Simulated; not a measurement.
# CHBCl₂O: a spread of methods and bases

Aim: run CHBCl₂O under a spread of inputs, and see what each costs and gives.

The runs use an electronic-structure code, Gaussian basis; the settings change from run to run.

## (1) The molecule

The geometry comes from an earlier relaxation with PBE0-D4 in a triple-zeta def2 set; it is a stationary point.

SMILES `ClC1(Cl)BO1`, 6 atoms, charge 0, spin multiplicity 1.

Atoms are counted from 1 here; the program's logs count them from 0.

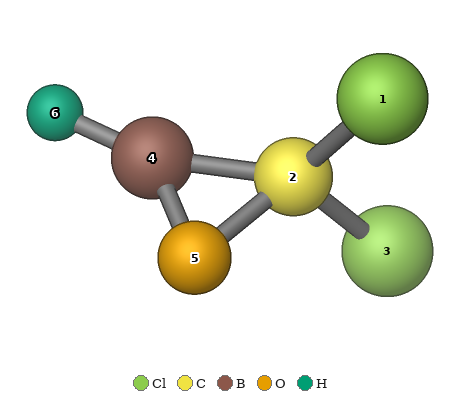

The geometry (chlorine green, carbon yellow, boron brown, oxygen amber, hydrogen teal); atoms are numbered from 1 in the order of the file.

Geometry (Å):

```
Cl   -0.80952   -1.72139   -0.84656
C     0.10099   -0.51919    0.02319
Cl    1.30378   -1.21431    1.07243
B    -0.30486    0.92925    0.08739
O     0.60798    0.54895   -0.81738
H    -0.85627    1.91268    0.43474
```

## (2) LC-wPBE/def2-TZVPD

This run has atoms shaken by 0.15 Å.

The input, in.yaml:

```yaml
crystal:
  periodic: [false, false, false]
  atoms:
    - {symbol: Cl, position_ang: [-0.887742, -1.857851, -1.125514]}
    - {symbol: C, position_ang: [0.172918, -0.413103, -0.048406]}
    - {symbol: Cl, position_ang: [1.515147, -1.270227, 1.025557]}
    - {symbol: B, position_ang: [-0.327428, 0.899651, 0.020069]}
    - {symbol: O, position_ang: [0.527504, 0.468366, -0.484155]}
    - {symbol: H, position_ang: [-0.877191, 1.931593, 0.322778]}
basis:
  gaussian: {orbitals: def2-TZVPD}
hamiltonian: {xc: {name: LC-wPBE}}
output: {forces: true}
```

Launch:

```
$ dft run in.yaml --threads 2 --pin off --events-out ev --progress --plain --max-ram 4352MiB
```

Standard output, shortened:

```text
Functional definition: LC-wPBE
  name "LC-wPBE"
  cite "Vydrov & Scuseria, J. Chem. Phys. 125, 234109 (2006) doi:10.1063/1.2409292"
  cite "Heyd & Scuseria, J. Chem. Phys. 120, 7274 (2004) doi:10.1063/1.1668634"
  cite "Ernzerhof & Perdew, J. Chem. Phys. 109, 3313 (1998) doi:10.1063/1.476928"
  cite "Perdew, Burke & Ernzerhof, Phys. Rev. Lett. 77, 3865 (1996) doi:10.1103/PhysRevLett.77.3865"
  parent pbe
[...]
1134 factors; their error is unknown
416 factors; integrals over basis functions are off by at most 3.6e-5 eV
[...]
mean field -28805.61044570 eV, -1058.5866587356 hartree, gradient 8.0e-5 eV, S^2 0.000000; 0 other end points of the search recorded, 0 dependent functions left out
[...]
reference -28805.61044571 eV, -1058.5866587360 hartree; 27, 27 occupied and 188, 188 virtual orbitals, 1134 factors
Total energy: -28805.61044571 eV, -1058.5866587360 hartree
Atom 0 at    -0.887742    -1.857851    -1.125514 Å, force     1.886031     1.930090     1.142250 eV/Å
Atom 1 at     0.172918    -0.413103    -0.048406 Å, force   -11.992603   -30.934017    15.972930 eV/Å
Atom 2 at     1.515147    -1.270227     1.025557 Å, force    -1.869455     0.540210    -1.301230 eV/Å
Atom 3 at    -0.327428     0.899651     0.020069 Å, force   -22.673187    10.823156    14.542586 eV/Å
Atom 4 at     0.527504     0.468366    -0.484155 Å, force    34.184939    18.222219   -29.870349 eV/Å
Atom 5 at    -0.877191     1.931593     0.322778 Å, force     0.464276    -0.581659    -0.486187 eV/Å
Dipole moment:     0.004124     0.835457     0.041843 e Å
```

Run time: 4 s. Hardware: 2 threads of AMD EPYC 7B13, shared host; peak memory 0.41 GiB.

Largest force 48.917 eV/Å, dipole 4.02 D.

## (3) SPW92/aug-pcseg-2

This run has the search for lower states set to full.

The input, in.yaml:

```yaml
crystal:
  periodic: [false, false, false]
  atoms:
    - {symbol: Cl, position_ang: [-0.809521, -1.721389, -0.846563]}
    - {symbol: C, position_ang: [0.100993, -0.519185, 0.023191]}
    - {symbol: Cl, position_ang: [1.303777, -1.214306, 1.072433]}
    - {symbol: B, position_ang: [-0.304862, 0.929248, 0.087385]}
    - {symbol: O, position_ang: [0.607980, 0.548946, -0.817383]}
    - {symbol: H, position_ang: [-0.856267, 1.912684, 0.434738]}
basis:
  gaussian: {orbitals: aug-pcseg-2}
hamiltonian: {xc: {name: SPW92}}
scf: {lower_state_search: full}
```

Launched as before.

Standard output:

```text
Functional definition: SPW92
  name "SPW92"
  cite "Dirac, Proc. Camb. Phil. Soc. 26, 376 (1930) doi:10.1017/S0305004100016108"
  cite "Slater, Phys. Rev. 81, 385 (1951) doi:10.1103/PhysRev.81.385"
  cite "Perdew & Wang, Phys. Rev. B 45, 13244 (1992) doi:10.1103/PhysRevB.45.13244"
  exchange = slater_x
  correlation = pw_c
1294 factors; their error is unknown
mean field evaluation 1: about -28703.4988 eV, gradient 6.4e1 eV
mean field evaluation 2: about -28655.6220 eV, gradient 1.6e2 eV
mean field evaluation 4: about -28710.9741 eV, gradient 2.4e1 eV
mean field evaluation 8: about -28712.0374 eV, gradient 7.6e-2 eV
mean field evaluation 16: about -28711.9865 eV, gradient 3.3e-5 eV
mean field -28711.98645629 eV, -1055.1460405854 hartree, gradient 3.3e-5 eV, S^2 0.000000; 0 other end points of the search recorded, 0 dependent functions left out
reference -28711.98651969 eV, -1055.1460429153 hartree; 27, 27 occupied and 234, 234 virtual orbitals, 1294 factors
Total energy: -28711.98651969 eV, -1055.1460429153 hartree
```

Run time: 2.2 s. Hardware: 2 threads of AMD EPYC 7B13, shared host; peak memory 0.38 GiB.

## (4) PBE0-DH/def2-mTZVPP

This run has charge -1, multiplicity 2.

in.yaml, as its differences from that of step 3:

```diff
@@ -10,4 +10,6 @@
 basis:
-  gaussian: {orbitals: aug-pcseg-2}
-hamiltonian: {xc: {name: SPW92}}
-scf: {lower_state_search: full}
+  gaussian: {orbitals: def2-mTZVPP}
+total_charge: -1
+magnetization: {spin_polarized: true, initial_magnetization: 1}
+hamiltonian: {xc: {name: PBE0-DH}}
+output: {forces: true}
```

Same command.

Standard output, shortened:

```text
Functional definition: PBE0-DH
  name "PBE0-DH"
  cite "Brémond & Adamo, J. Chem. Phys. 135, 024106 (2011) doi:10.1063/1.3604569"
  cite "Perdew, Burke & Ernzerhof, Phys. Rev. Lett. 77, 3865 (1996) doi:10.1103/PhysRevLett.77.3865"
[...]
1092 factors; integrals over basis functions are off by at most 1.1e-3 eV
[...]
mean field -28805.25072711 eV, -1058.5734393213 hartree, gradient 4.2e-6 eV, S^2 0.756603; 0 other end points of the search recorded, 0 dependent functions left out
13 core orbitals not correlated: weight in the atoms' cores, before any rotation towards them, 1.000 or more for the frozen orbitals, at most 0.000 for the correlated occupied ones
reference -28805.25074810 eV, -1058.5734400923 hartree; 15, 14 occupied and 93, 94 virtual orbitals, 1092 factors
second order -25.51018319 eV of doubles, -0.00000000 eV of singles
[...]
Total energy: -28808.43952100 eV, -1058.6906253349 hartree
Atom 0 at    -0.809521    -1.721389    -0.846563 Å, force    -0.161009    -1.043367    -0.544746 eV/Å
Atom 1 at     0.100993    -0.519185     0.023191 Å, force    -0.491028     2.809733    -0.201826 eV/Å
Atom 2 at     1.303777    -1.214306     1.072433 Å, force     0.801766    -0.812334     0.329514 eV/Å
Atom 3 at    -0.304862     0.929248     0.087385 Å, force    -2.650259     1.225824     2.594738 eV/Å
Atom 4 at     0.607980     0.548946    -0.817383 Å, force     2.580450    -2.187268    -2.263722 eV/Å
Atom 5 at    -0.856267     1.912684     0.434738 Å, force    -0.079921     0.007412     0.086042 eV/Å
Dipole moment:     0.190304    -0.865909     0.019244 e Å
```

Wall time 11 s (2 threads of AMD EPYC 7B13, shared host); peak memory 0.5 GiB.

Largest force 4.070 eV/Å, ⟨S²⟩ 0.757.

## (5) B97/cc-pVTZ

Options: relativity set to none, the search for lower states set to light.

in.yaml, as its differences from that of step 4:

```diff
@@ -10,6 +10,4 @@
 basis:
-  gaussian: {orbitals: def2-mTZVPP}
-total_charge: -1
-magnetization: {spin_polarized: true, initial_magnetization: 1}
-hamiltonian: {xc: {name: PBE0-DH}}
-output: {forces: true}
+  gaussian: {orbitals: cc-pVTZ}
+hamiltonian: {xc: {name: B97}, pseudopotentials: {relativity: none}}
+scf: {lower_state_search: light}
```

The command is unchanged.

Standard output, shortened:

```text
Functional definition: B97
  name "B97"
  cite "Becke, J. Chem. Phys. 107, 8554 (1997) doi:10.1063/1.475007"
[...]
      + integral(e_c_pw_opposite_spin*poly(b97_u_opposite, cos0, cos1, cos2))
1179 factors; their error is unknown
[...]
mean field -28819.13826180 eV, -1059.0837968075 hartree, gradient 5.5e-5 eV, S^2 0.000000; 0 other end points of the search recorded, 0 dependent functions left out
reference -28819.13828345 eV, -1059.0837976034 hartree; 27, 27 occupied and 145, 145 virtual orbitals, 1179 factors
Total energy: -28819.13828345 eV, -1059.0837976034 hartree
```

It took 4.6 s on 2 threads of AMD EPYC 7B13, shared host; peak memory 0.35 GiB.

## (6) PBE/STO-3G

in.yaml, as its differences from that of step 5:

```diff
@@ -10,4 +10,4 @@
 basis:
-  gaussian: {orbitals: cc-pVTZ}
-hamiltonian: {xc: {name: B97}, pseudopotentials: {relativity: none}}
-scf: {lower_state_search: light}
+  gaussian: {orbitals: STO-3G}
+hamiltonian: {xc: {name: PBE}}
+output: {forces: true}
```

Launched as before.

Standard output, shortened:

```text
Functional definition: PBE
  name "PBE"
  cite "Perdew, Burke & Ernzerhof, Phys. Rev. Lett. 77, 3865 (1996) doi:10.1103/PhysRevLett.77.3865"
  parent pbe
[...]
420 factors; integrals over basis functions are off by at most 8.4e-5 eV
[...]
mean field -28483.73915503 eV, -1046.7581069756 hartree, gradient 4.2e-6 eV, S^2 0.000000; 0 other end points of the search recorded, 0 dependent functions left out
[...]
reference -28483.73917216 eV, -1046.7581076051 hartree; 27, 27 occupied and 7, 7 virtual orbitals, 420 factors
Total energy: -28483.73917216 eV, -1046.7581076051 hartree
Atom 0 at    -0.809521    -1.721389    -0.846563 Å, force    -1.665890    -2.129246    -1.481921 eV/Å
Atom 1 at     0.100993    -0.519185     0.023191 Å, force    -1.102304     0.352944     1.120537 eV/Å
Atom 2 at     1.303777    -1.214306     1.072433 Å, force     2.077194    -1.231110     1.917015 eV/Å
Atom 3 at    -0.304862     0.929248     0.087385 Å, force    -1.878389     1.759582     1.603623 eV/Å
Atom 4 at     0.607980     0.548946    -0.817383 Å, force     2.441370     1.507821    -3.086983 eV/Å
Atom 5 at    -0.856267     1.912684     0.434738 Å, force     0.128019    -0.259990    -0.072271 eV/Å
Dipole moment:    -0.077635     0.372921    -0.013042 e Å
```

It took 0.55 s on 2 threads of AMD EPYC 7B13, shared host.

Largest force 4.215 eV/Å, dipole 1.83 D.

## (7) revPBE/STO-3G

Set apart from the defaults: atoms shaken by 0.08 Å, a grid of angular degree 11, finite nuclei, the search for lower states set to light.

The input, in.yaml:

```yaml
crystal:
  periodic: [false, false, false]
  atoms:
    - {symbol: Cl, position_ang: [-0.860806, -1.591722, -1.007718]}
    - {symbol: C, position_ang: [0.121694, -0.470839, 0.009340]}
    - {symbol: Cl, position_ang: [1.321548, -1.100271, 0.992679]}
    - {symbol: B, position_ang: [-0.372802, 0.880362, 0.079145]}
    - {symbol: O, position_ang: [0.579703, 0.585269, -0.750231]}
    - {symbol: H, position_ang: [-0.781084, 2.092761, 0.526138]}
basis:
  gaussian: {orbitals: STO-3G, final_grid: {core_spheres: 5, valence_spheres: 4, degree: 11}, nuclear_model: gaussian}
hamiltonian: {xc: {name: revPBE}}
scf: {lower_state_search: light}
output: {forces: true}
```

Same command.

Standard output, shortened:

```text
Functional definition: revPBE
  name "revPBE"
  cite "Zhang & Yang, Phys. Rev. Lett. 80, 890 (1998) doi:10.1103/PhysRevLett.80.890"
  cite "Perdew, Burke & Ernzerhof, Phys. Rev. Lett. 77, 3865 (1996) doi:10.1103/PhysRevLett.77.3865"
[...]
421 factors; integrals over basis functions are off by at most 7.7e-5 eV
[...]
mean field -28492.42583603 eV, -1047.0773366142 hartree, gradient 4.2e-5 eV, S^2 0.000000; 0 other end points of the search recorded, 0 dependent functions left out
[...]
reference -28492.42588009 eV, -1047.0773382335 hartree; 27, 27 occupied and 7, 7 virtual orbitals, 421 factors
Total energy: -28492.42588009 eV, -1047.0773382335 hartree
Atom 0 at    -0.860806    -1.591722    -1.007718 Å, force    -0.678819    -1.795142    -0.772715 eV/Å
Atom 1 at     0.121694    -0.470839     0.009340 Å, force    -3.701272    -3.638133     0.337869 eV/Å
Atom 2 at     1.321548    -1.100271     0.992679 Å, force     3.754744    -2.959584     3.344041 eV/Å
Atom 3 at    -0.372802     0.880362     0.079145 Å, force    -5.372126     8.956276     5.050849 eV/Å
Atom 4 at     0.579703     0.585269    -0.750231 Å, force     5.373461     3.028346    -6.769266 eV/Å
Atom 5 at    -0.781084     2.092761     0.526138 Å, force     0.624012    -3.591761    -1.190779 eV/Å
Dipole moment:    -0.033851     0.340059     0.051051 e Å
```

Wall time 0.35 s (2 threads of AMD EPYC 7B13, shared host).

Largest force 11.601 eV/Å, dipole 1.66 D.

## (8) PBE0-DH/aug-cc-pVTZ

Options: multiplicity 3, the search for lower states set to full.

The input, in.yaml:

```yaml
crystal:
  periodic: [false, false, false]
  atoms:
    - {symbol: Cl, position_ang: [-0.809521, -1.721389, -0.846563]}
    - {symbol: C, position_ang: [0.100993, -0.519185, 0.023191]}
    - {symbol: Cl, position_ang: [1.303777, -1.214306, 1.072433]}
    - {symbol: B, position_ang: [-0.304862, 0.929248, 0.087385]}
    - {symbol: O, position_ang: [0.607980, 0.548946, -0.817383]}
    - {symbol: H, position_ang: [-0.856267, 1.912684, 0.434738]}
basis:
  gaussian: {orbitals: aug-cc-pVTZ}
magnetization: {spin_polarized: true, initial_magnetization: 2}
hamiltonian: {xc: {name: PBE0-DH}}
scf: {lower_state_search: full}
output: {forces: true}
```

The command is unchanged.

Standard output, shortened:

```text
Functional definition: PBE0-DH
  name "PBE0-DH"
  cite "Brémond & Adamo, J. Chem. Phys. 135, 024106 (2011) doi:10.1063/1.3604569"
  cite "Perdew, Burke & Ernzerhof, Phys. Rev. Lett. 77, 3865 (1996) doi:10.1103/PhysRevLett.77.3865"
[...]
1530 factors; integrals over basis functions are off by at most 7.4e-4 eV
[...]
mean field -28801.84261253 eV, -1058.4481934205 hartree, gradient 1.0e-5 eV, S^2 2.013258; 6 other end points of the search recorded, 0 dependent functions left out
13 core orbitals not correlated: weight in the atoms' cores, before any rotation towards them, 1.000 or more for the frozen orbitals, at most 0.000 for the correlated occupied ones
reference -28801.84265453 eV, -1058.4481949639 hartree; 15, 13 occupied and 233, 235 virtual orbitals, 1530 factors
second order -29.66859509 eV of doubles, -0.00000000 eV of singles
[...]
Total energy: -28805.55122892 eV, -1058.5844825588 hartree
Atom 0 at    -0.809521    -1.721389    -0.846563 Å, force     0.062314     0.260589     0.493157 eV/Å
Atom 1 at     0.100993    -0.519185     0.023191 Å, force     2.080548    -2.234335    -1.700867 eV/Å
Atom 2 at     1.303777    -1.214306     1.072433 Å, force    -0.546183     0.114594    -0.059397 eV/Å
Atom 3 at    -0.304862     0.929248     0.087385 Å, force    -2.544215     4.726146     1.552949 eV/Å
Atom 4 at     0.607980     0.548946    -0.817383 Å, force     1.193397    -2.342816    -0.695105 eV/Å
Atom 5 at    -0.856267     1.912684     0.434738 Å, force    -0.245860    -0.524177     0.409263 eV/Å
Dipole moment:     0.018193    -0.304349     0.060391 e Å
```

Run time: 86 s. Hardware: 2 threads of AMD EPYC 7B13, shared host; peak memory 1.4 GiB.

Largest force 5.588 eV/Å, dipole 1.49 D, ⟨S²⟩ 2.013.

## (9) wB97X/pcseg-2

Options: density fitting with def2-universal-jkfit, high accuracy.

in.yaml, as its differences from that of step 8:

```diff
@@ -10,6 +10,4 @@
 basis:
-  gaussian: {orbitals: aug-cc-pVTZ}
-magnetization: {spin_polarized: true, initial_magnetization: 2}
-hamiltonian: {xc: {name: PBE0-DH}}
-scf: {lower_state_search: full}
-output: {forces: true}
+  gaussian: {orbitals: pcseg-2, fitting: {mean_field: def2-universal-jkfit}}
+hamiltonian: {xc: {name: wB97X}}
+accuracy: high
```

Launched as before.

Standard output, shortened:

```text
Functional definition: wB97X
  name "wB97X"
  cite "Chai & Head-Gordon, J. Chem. Phys. 128, 084106 (2008) doi:10.1063/1.2834918"
  cite "Becke, J. Chem. Phys. 107, 8554 (1997) doi:10.1063/1.475007"
[...]
  # The coefficients of nought are those of the uniform gas.
[...]
      + exact_x_lr(omega)
[...]
      + integral(e_c_pw_opposite_spin*poly(b97_u_opposite, 1, cos1, cos2, cos3, cos4))
501 factors; integrals over basis functions are off by at most 1.0e0 eV
501 factors; integrals over basis functions are off by at most 6.5e-7 eV
[...]
mean field -28822.78194087 eV, -1059.2176995436 hartree, gradient 7.1e-8 eV, S^2 0.000000; 0 other end points of the search recorded, 0 dependent functions left out
reference -28822.78193773 eV, -1059.2176994283 hartree; 27, 27 occupied and 145, 145 virtual orbitals, 501 factors
Total energy: -28822.78193773 eV, -1059.2176994283 hartree
```

Run time: 17 s. Hardware: 2 threads of AMD EPYC 7B13, shared host; peak memory 0.56 GiB.

## (10) PBE0/ANO-RCC-VTZP

This run has charge +1, multiplicity 2, D4 dispersion, high accuracy.

in.yaml, as its differences from that of step 9:

```diff
@@ -10,4 +10,7 @@
 basis:
-  gaussian: {orbitals: pcseg-2, fitting: {mean_field: def2-universal-jkfit}}
-hamiltonian: {xc: {name: wB97X}}
+  gaussian: {orbitals: ANO-RCC-VTZP}
+total_charge: 1
+magnetization: {spin_polarized: true, initial_magnetization: 1}
+hamiltonian: {xc: {name: PBE0}, dispersion: d4}
 accuracy: high
+output: {forces: true}
```

Launched as before.

Standard output, shortened:

```text
Functional definition: PBE0
  name "PBE0"
  cite "Adamo & Barone, J. Chem. Phys. 110, 6158 (1999) doi:10.1063/1.478522"
  cite "Perdew, Burke & Ernzerhof, Phys. Rev. Lett. 77, 3865 (1996) doi:10.1103/PhysRevLett.77.3865"
  parent pbe
[...]
3182 factors; integrals over basis functions are off by at most 3.6e-9 eV
[...]
mean field -28880.50032368 eV, -1061.3388109891 hartree, gradient 4.4e-8 eV, S^2 0.755078; 2 other end points of the search recorded, 0 dependent functions left out
[...]
reference -28880.50032811 eV, -1061.3388111517 hartree; 27, 26 occupied and 145, 146 virtual orbitals, 3182 factors
Total energy: -28880.62352594 eV, -1061.3433385885 hartree
Relativity: scalar
Atom 0 at    -0.809521    -1.721389    -0.846563 Å, force     0.071016     1.138198     0.781255 eV/Å
Atom 1 at     0.100993    -0.519185     0.023191 Å, force     2.391979    -5.115384    -1.282503 eV/Å
Atom 2 at     1.303777    -1.214306     1.072433 Å, force    -1.048483     0.869582    -0.235325 eV/Å
Atom 3 at    -0.304862     0.929248     0.087385 Å, force     0.347192     3.412491    -1.284105 eV/Å
Atom 4 at     0.607980     0.548946    -0.817383 Å, force    -1.519914     0.012572     1.670513 eV/Å
Atom 5 at    -0.856267     1.912684     0.434738 Å, force    -0.241790    -0.317459     0.350165 eV/Å
Dipole moment:    -0.265415     0.447518     0.174034 e Å
```

Wall time 3 min (2 threads of AMD EPYC 7B13, shared host); peak memory 1.2 GiB.

Largest force 5.791 eV/Å, ⟨S²⟩ 0.755.

## (11) All runs side by side

```csv
level,charge,multiplicity,geometry,functions,energy (eV),time
LC-wPBE/def2-TZVPD,0,1,shaken,215,-28805.610,4 s
SPW92/aug-pcseg-2,0,1,relaxed,261,-28711.987,2.2 s
PBE0-DH/def2-mTZVPP,-1,2,relaxed,121,-28808.440,11 s
B97/cc-pVTZ,0,1,relaxed,172,-28819.138,4.6 s
PBE/STO-3G,0,1,relaxed,34,-28483.739,0.55 s
revPBE/STO-3G,0,1,shaken,34,-28492.426,0.35 s
PBE0-DH/aug-cc-pVTZ,0,3,relaxed,261,-28805.551,86 s
wB97X/pcseg-2,0,1,relaxed,172,-28822.782,17 s
PBE0/ANO-RCC-VTZP,1,2,relaxed,172,-28880.624,3 min
```

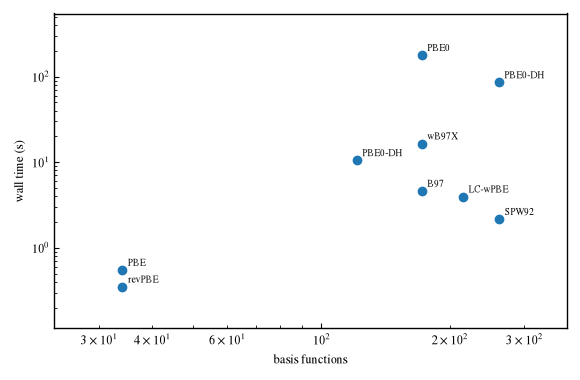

Wall time against the number of basis functions (shared host).

## (12) What came out

| quantity | value |
| --- | --- |
| runs | 9 |
| quickest | revPBE/STO-3G, 0.35 s |
| slowest | PBE0/ANO-RCC-VTZP, 3 min |
| spread of total energies, same state and geometry | 339.0 eV |

**Reading.** Run time spans a factor of 509, from revPBE/STO-3G to PBE0/ANO-RCC-VTZP. The jobs differ in tasks and options as well as level. Total energies at one charge and spin differ by 339 eV between levels, so only differences within one level mean anything. At the PBE0-D4/def2-TZVP geometry and in the same state, runs without warnings or point charges leave forces up to 4.21 eV/Å (PBE/STO-3G), against 48.9 eV/Å where the atoms were moved.
